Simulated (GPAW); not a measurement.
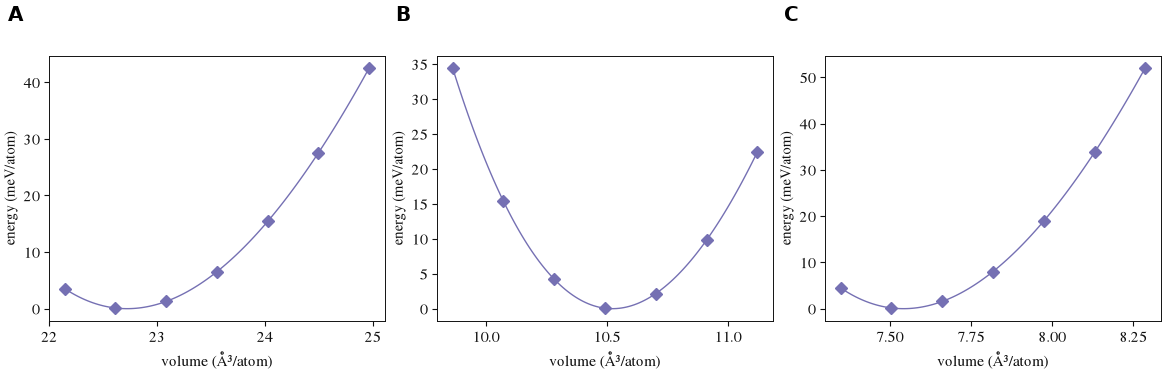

Each panel shows the energy against volume for one of these solids: CrB₂, P6/mmm (No. 191); CrSBr, Pmmn (No. 59); Ni, Fm-3m (No. 225).

Method: PAW DFT in plane waves, on a grid or in atomic orbitals, collinear spins; energies at scaled volumes of the given cell, shape and fractions fixed, counted from the fit's minimum, third-order Birch-Murnaghan fit (GPAW 26.7.0). Level: PBEsol, collinear spin.

Which panel belongs to which solid?

Answer. A is CrSBr (energy from 0.12 meV/atom to 42.55 meV/atom, V0 22.72 Å³/atom, B0 73.3 GPa); B is Ni (energy from 0.06 meV/atom to 34.42 meV/atom, V0 10.52 Å³/atom, B0 235 GPa); C is CrB₂ (energy from 0.21 meV/atom to 52.01 meV/atom, V0 7.542 Å³/atom, B0 275 GPa).

For CrB₂, limits of the calculation: shape and atomic fractions are frozen while scaling, which makes layered, chain and framework solids too stiff.

For CrSBr, limits of the calculation: shape and atomic fractions are frozen while scaling, which makes layered, chain and framework solids too stiff.

For Ni, limits of the calculation: nickel data set pressure off other codes.

Time and hardware: 3 timed runs behind this (PBEsol equation of state) needed 2 to 8.4 min of wall time each, on 1 to 4 threads or MPI ranks of Arm Neoverse V1 or Arm Neoverse V2. The hosts were shared with other jobs.
